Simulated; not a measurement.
# The vacancy V_N in AlN (F-43m) at charge +2, part 2 of 2

One charge state (+2) of a vacancy in AlN (F-43m), run in a cell of 96 host atoms with 1 N taken out.

Plane-wave PAW DFT, r2SCAN; relaxation and single points of a defect supercell at fixed charge in a uniform background.

So far: The structure; Relaxation, r2SCAN.

## (2) Relaxation, r2SCAN (continued)

Level of this step: plane-wave PAW DFT, r2SCAN; relaxation of all atoms of a defect supercell at fixed charge in a uniform background; PAW set soft_1.

The steps of the relaxation:

```
step  energy less that of the first step (eV)  largest force component (eV/Å)
   1                                   0.0000                          1.9656
   2                                  -2.2344                          1.8295
   3                                  -3.5031                          0.5340
   4                                  -3.7313                          0.1616
   5                                  -3.7504                          0.0675
   6                                  -3.7528                          0.0298
   7                                  -3.7530                          0.0066
```

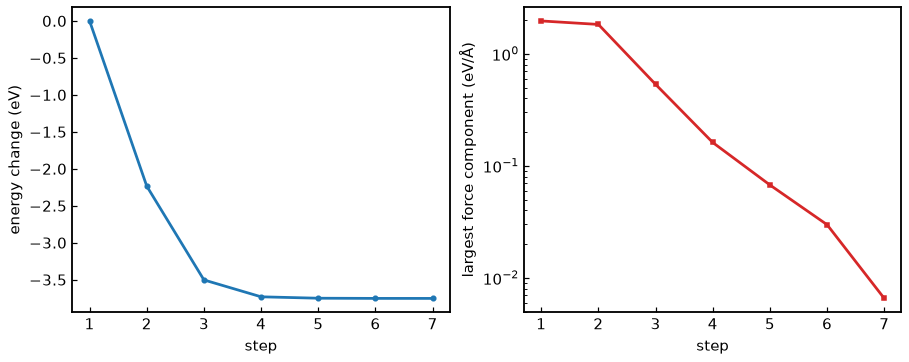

Energy and largest force along the relaxation.

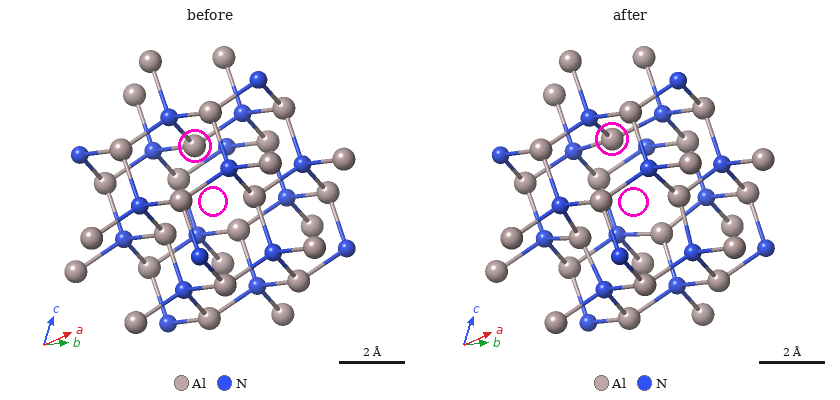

Before and after: the atoms that start within 5 Å of the centre. Al54, which moves most, is ringed if it is among them. A ring with no atom in it marks the empty centre.

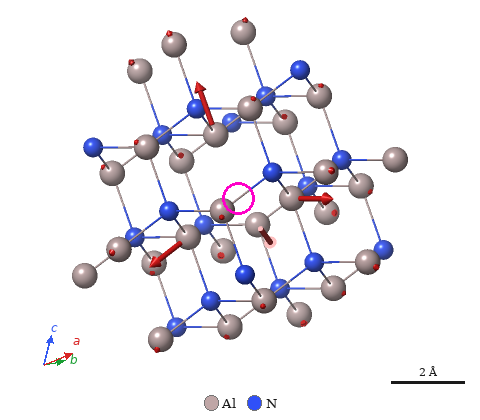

Displacements in the relaxation from the typed sites near the centre, exaggerated, the mean shift taken out; the longest in the cell stands for 0.24 Å. A ring marks the centre wherever it is empty.

The atoms that moved most (Å, from the sites as typed, ahead of the random displacement, the mean shift of all atoms taken out):

```
atom      dx      dy      dz  length
Al54   0.136   0.136  -0.137   0.236
Al60   0.135  -0.137   0.136   0.236
Al84  -0.134   0.126   0.127   0.223
Al53  -0.130  -0.126  -0.126   0.221
Al17   0.020   0.005  -0.024   0.032
 Al5   0.020  -0.024   0.005   0.031
Al41   0.006   0.022  -0.021   0.031
Al35   0.005  -0.021   0.022   0.031
```

The largest force component ends at 0.0066 eV/Å, within the tolerance of 0.02 eV/Å. The energy fell by 3.75 eV, counted from the randomly displaced start.

The atoms nearest to the centre after the run:

```
atom  distance (Å)
Al53         2.111
Al84         2.112
Al60         2.127
Al54         2.134
 N85         3.082
 N52         3.083
 N83         3.084
 N59         3.085
 N22         3.088
 N46         3.088
 N77         3.088
 N61         3.089
 N30         3.092
 N55         3.094
 N48         3.095
 N24         3.097
```

## (3) Levels and charges at this geometry

The relaxed structure is kept and the sampling changed to a 2×2×2 shifted mesh. This run also reports how far each state near the gap is spread, and the spin density at the nuclei.

The sampling is now a 2×2×2 shifted mesh.

Contents of qp2_M1.point/input.yaml:

```yaml
crystal:
  checkpoint: "../qp2_M1.relax.run"
  host: checkpoint
total_charge: 2
basis:
  ecutwfc: 500
  xc_grid: 2
hamiltonian:
  xc: r2scan
  pseudopotentials: { kind: paw, paw: { folder: soft_1 } }
kpoints:
  mp_grid: { grid: [2, 2, 2], shift: [0.5, 0.5, 0.5] }
magnetization:
  spin_polarized: true
  initial_magnetization: 1
  spin_locking: { lock_magnetization: hard }
scf:
  occupations: { method: fermi_dirac, width: 0.01 }
  max_iter: 80
output:
  forces: true
  eigenvalues: true
  charged_corrections:
    epsilon: 4.64
    static_epsilon: 8.51
    defect_position: [0.416667, 0.5625, 0.5625]
  eigenstates: { localisation: true }
  populations: true
  efg: {}
checkpoint:
  read: "../qp2_M1.relax.run"
  write: "../qp2_M1.point.run"
  compress: false
  write_wavefunctions: false
  write_every: 100000
```

Run with:

```bash
$ dft run input.yaml --threads 4 --pin off --max-ram 15073MiB --backend cpu --events-out ev --progress --plain --runs-dir out
```

Numbers of over 12 decimals in the logs are rounded to 6 here.

Output:

```text
[...]
crystal.checkpoint: the structure is that of <dir>, a `relax` run, at its step 7: its result, under r2scan at a charge of 2 e; 95 atoms read, 0 with a starting moment; crystal.structure_sha256 for this input is
[...]
Crystal: 95 atoms, lattice volume = 1001.070 Å³
Basis set: ecut = 500 eV, 25403 PW (Γ), exchange–correlation on 144×192×192 points (8 copies of the dense FFT grid, shifted against one another)
Bands: 284, of which v1, the nominal top of the filled ones, is band 189 counted from 1 (188 counted from 0)
Symmetry: 1 space group operations
[...]
k-points: 4 of 8 (time reversal used)
[...]
Stability of the state it starts from, as read at its close in the collinear treatment: not read, because the mixer in use, unlike msr1, does not test its closes by its own steps (another_mixer); its run was given moments
Starting moments: Σ|m| = 1 μB on 95 of 95 sites; this step starts from the density that it was given
[...]
SCF iter   8: F=-44192.110151 eV  HF=-44192.110151 eV  |F-HF|=8.15e-10  |Δ(HF+E_count)|=   3.80e-8  Δρ=7.72e-7 (↑7.68e-7 ↓7.72e-7)  dr2=1.72e-8  dr2_τ=1.53e-10  dr2_m=3.20e-10  M=1.000 μB ∫|m|=1.101 μB  ethr=2.65e-11  ⟨swp⟩=21.1  Hψ=13030  notcnv=0
SCF 1 converged in 8 iterations: F = -44192.110151 eV  dr2 = 1.72e-8
[...]
this state was not tested for a lower state beside it, because the mixer in use, unlike msr1, does not test its closes by its own steps (another_mixer; see scf.mixing.algorithm and scf.lower_state_search)
SCF converged after 8 iterations
Magnetization: 1.0000 μB (189.0000 up, 188.0000 down)
Absolute magnetization: 1.1039 μB (∫|ρ↑−ρ↓|, with the PAW one-centre terms)
[...]
Per-site moments (μB) at R_I (Å): [(-2.567626647576892e-6, 0.780399), (-2.1946969379976538e-5, 0.777855), (-9.143497857535514e-6, 0.777855), [... 92 left out ...]
Free energy (F): -44192.110151 eV
[...]
Internal energy: -44192.110151 eV  (E = F + TS)
E sigma→0 (E₀):  -44192.110151 eV
Fermi energy:    7.851117 (↑ 8.985898, ↓ 7.584390) eV
[...]
--- Forces (eV/Å), atoms counted from 1 ---
  atom   1  Al     0.01400373    -0.00217313    -0.00111341
  atom   2  N     -0.01589399     0.00120575     0.00259706
  [... 19 atoms left out ...]
  atom  22  N     -0.01398364    -0.00043748     0.00365550
  [... 23 atoms left out ...]
  atom  46  N     -0.01115523    -0.00857163    -0.01479453
  [... 5 atoms left out ...]
  atom  52  N     -0.01014532    -0.01807269    -0.00433971
  atom  53  Al     0.02421901     0.00600739    -0.00040163
  atom  54  Al    -0.00812402    -0.00722244     0.00822513
  [... 4 atoms left out ...]
  atom  59  N     -0.00495152    -0.00254734     0.00863203
  atom  60  Al    -0.00455327     0.01190203    -0.01038278
  [... 22 atoms left out ...]
  atom  83  N     -0.02225959     0.00346547     0.02323085
  atom  84  Al     0.03294832    -0.00649769    -0.01198307
  atom  85  N     -0.01989076     0.01122196     0.01509705
  [... 10 atoms left out ...]
  max |Σ_I F_I| component: 1.08e-2 eV/Å
--- PAW observables at the nuclei: V_zz in 10²¹ V/m², potentials from the cell's mean, atoms counted from 1 ---
  [... 42 lines on atoms farther from the defect left out ...]
  atom  22  N  V_zz =    +0.977441   η = 0.6704   by run symmetry: allowed
            electrostatic potential = -516.094158 V   contact ρ = 1411.213463 e/Å³   contact ρ_s (e/Å³): all electrons +0.076139, valence +0.102891
  [... 46 lines on atoms farther from the defect left out ...]
  atom  46  N  V_zz =    +0.958866   η = 0.6142   by run symmetry: allowed
[...]
atom  52  N  V_zz =    +0.957505   η = 0.6148   by run symmetry: allowed
[...]
atom  53  Al V_zz =    +7.714935   η = 0.0302   by run symmetry: allowed
[...]
atom  54  Al V_zz =    +7.877992   η = 0.0091   by run symmetry: allowed
[...]
atom  59  N  V_zz =    +0.938322   η = 0.6412   by run symmetry: allowed
[...]
atom  60  Al V_zz =    +7.877756   η = 0.0101   by run symmetry: allowed
[...]
atom  83  N  V_zz =    +0.965498   η = 0.6232   by run symmetry: allowed
[...]
atom  84  Al V_zz =    +7.738794   η = 0.0306   by run symmetry: allowed
[...]
atom  85  N  V_zz =    +0.972915   η = 0.6926   by run symmetry: allowed
[...]
--- Charged-cell corrections in eV (Makov–Payne, q = +2.000 e, ε = 4.640 of the electrons, 8.510 with the ions) ---
[...]
E_corr1          = +1.767679  (monopole, q²α_M/2εL)
  F Makov-Payne    = n/a  (the rows are of the electrons' constant alone; dft place-levels tells what screens the charge)
[...]
--- Band table (eV; the first three rows and the last of 8) ---
[...]
[... further k-points left out ...]
--- Löwdin populations: 95 sites ---
  site symbol       q [e]    m [muB]
     0     Al      1.8772     0.0000
     1      N      6.0382    -0.0000
  [... 19 atoms left out ...]
    21      N      6.0301     0.0252
  [... 23 atoms left out ...]
    45      N      6.0296     0.0263
  [... 5 atoms left out ...]
    51      N      6.0297     0.0263
    52     Al      1.9523     0.1597
    53     Al      1.9471     0.1484
  [... 4 atoms left out ...]
    58      N      6.0298     0.0259
    59     Al      1.9473     0.1485
  [... 22 atoms left out ...]
    82      N      6.0291     0.0258
    83     Al      1.9516     0.1579
    84      N      6.0299     0.0251
  [... 10 atoms left out ...]
  spilling = 0.007944 (of n_electrons = 377.000000)
```

Wall time 5.3 min (4 threads of Arm Neoverse V2, shared host); peak memory 7.5 GiB.

Under r2SCAN at a 2×2×2 shifted mesh the largest force component on this structure is 0.03 eV/Å.

From eigenstates.tsv, first k-point; energies on the run's zero. The participation number counts the atoms that a state is spread over, of 95; bands count from 0.

```
spin  band  energy (eV)  occupation  participation  largest share on  share
down   182        6.347        1.00           47.9               N16   0.04
down   183        6.404        1.00           43.6               N65   0.04
down   184        6.409        1.00           50.7               N91   0.04
down   185        6.492        1.00           50.3               N81   0.03
down   186        6.600        1.00           40.7               N65   0.06
down   187        6.634        1.00           40.2               N73   0.05
down   188        8.534        0.00           10.8              Al53   0.15
down   189       10.898        0.00           83.6              Al84   0.03
down   190       11.275        0.00           37.2              Al84   0.09
down   191       11.538        0.00           19.7              Al53   0.16
down   192       11.607        0.00           32.6              Al60   0.10
  up   183        6.399        1.00           42.6               N65   0.05
  up   184        6.403        1.00           50.1               N91   0.04
  up   185        6.486        1.00           49.8               N81   0.04
  up   186        6.598        1.00           40.3               N65   0.06
  up   187        6.631        1.00           39.7               N73   0.05
  up   188        7.045        1.00           13.6              Al53   0.13
  up   189       10.845        0.00           59.9              Al84   0.07
  up   190       11.006        0.00           20.6              Al84   0.11
  up   191       11.167        0.00           15.9              Al53   0.18
  up   192       11.235        0.00           11.4              Al60   0.19
  up   193       11.709        0.00           67.9              Al84   0.05
```

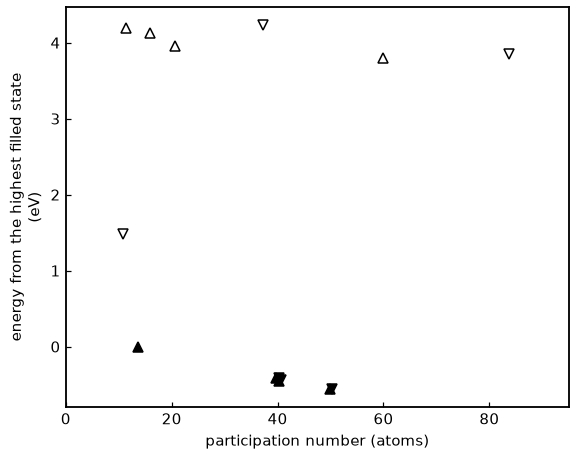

States next to the filling edge at the first k-point: energy against spread. Filled marks are occupied, open marks empty; triangles up and down are the spins.

Under r2SCAN at the first k-point of a 2×2×2 shifted mesh, the highest filled state is spin up, spread over 14 of 95 atoms, and the lowest empty one, 1.49 eV above it, is spin down, spread over 11 of 95 atoms.

Löwdin populations of the atoms near the centre, and their excess over far atoms of the same element, which can also hold differences between inequivalent host sites (the log counts sites from 0):

```
atom  distance from the centre (Å)  electrons  excess
Al53                          2.11      1.952   0.076
Al84                          2.11      1.952   0.075
Al60                          2.13      1.947   0.071
Al54                          2.13      1.947   0.071
 N85                          3.08      6.030  -0.007
 N52                          3.08      6.030  -0.008
 N83                          3.08      6.029  -0.008
 N59                          3.09      6.030  -0.008
```

The atoms' spheres hold 0.30 of the 1 μB, none over 0.03 μB.

Isotropic hyperfine couplings from the contact spin densities (Fermi contact term with core polarisation, no dipolar part), the largest:

```
atom  isotope  distance from the centre (Å)  contact spin density (e/Å³)  A (MHz)
Al53     27Al                          2.11                        0.164     28.3
Al84     27Al                          2.11                        0.157     27.2
Al54     27Al                          2.13                        0.118     20.4
Al60     27Al                          2.13                        0.118     20.3
Al21     27Al                          4.76                       0.0559      9.7
Al37     27Al                          4.79                       0.0271      4.7
Al49     27Al                          4.79                       0.0271      4.7
Al51     27Al                          4.79                       0.0271      4.7
Al45     27Al                          4.79                       0.0271      4.7
Al35     27Al                          4.79                       0.0242      4.2
```

From the caveats of place-levels on the r2SCAN run of this state at a 2×2×2 shifted mesh, each cut to its opening words:

- charge +2 (1 μB): it parts from the run at its places by a charge that spreads by about 1.5 Å along one vector (1.3 Å or more is wide), by its potential at epsilon 4.64, taken [...]
- charge +2 (1 μB): its alignment with the host at atomic sites is doubtful: the mean over the far sites moves by -0.0840 eV from their farther parts to their nearer, more than [...]
- charge +2 (1 μB): flagged: stability check not made

## (4) Summary of results

```json
{
  "charge": "+2",
  "total moment": "1.00 μB, locked in the input",
  "energy gained in the first finished relaxation of this state as set up": "3.75 eV, from the randomly displaced start",
  "largest displacement from the ideal sites": "0.24 Å",
  "atoms nearest to the centre": "Al 2.11, Al 2.11, Al 2.13, Al 2.13, N 3.08, N 3.08, N 3.08, N 3.09, N 3.09, N 3.09, N 3.09, N 3.09, N 3.09, N 3.09 Å",
  "correction by place-levels, image charge and alignment (r2SCAN)": "0.77 eV",
  "highest filled state at the first k-point": "spin up, spread over 14 of 95 atoms",
  "lowest empty state at the first k-point": "1.49 eV above it, spin down, spread over 11 of 95 atoms",
  "largest contact hyperfine coupling": "28 MHz (27Al, Al53)"
}
```

**Reading.** At charge +2 the cell relaxes by 3.75 eV from its start (a figure that depends in part on that start) in its first finished relaxation; after the last one (r2SCAN) atoms stand up to 0.24 Å from the ideal sites; at the first k-point the highest filled state is spread over 14 of 95 atoms and the lowest empty one lies 1.49 eV above it. place-levels (r2SCAN) holds charge +2 at 1 μB, and puts (+3/+2) at -0.06 eV and (+2/+1) at 0.45 eV above the valence top, with a gap of 3.93 eV. The energy fell by 3.753 eV from the randomly displaced start; against the sites as typed, Al54 ends farthest off, by 0.24 Å, once the mean shift is taken out. Against a neutral run at the same places, place-levels reads the difference in charge as wide (1.52 Å where it is widest against the cell, wide from 1.31 Å); the carrier so read can be that of either run. What this leaves open: r2SCAN makes the gap too small and tends to spread out bound carriers.

[Logs are printed without paths, hosts, clocks, repeated set-up lines and the standing remarks that a program may print on its own settings, such as how far it seeks lower states.]

[Hosts, paths, dates, database ids (printed as entryN), source tags and the programs' standing remarks are cut or masked in the printed files.]

[A defect's name tells the site on which it was built; relaxed atoms can leave that site.]

[For some hosts the program warned that the k-mesh of the response run may be too coarse for force constants and the static dielectric constant; such warnings are not shown here.]
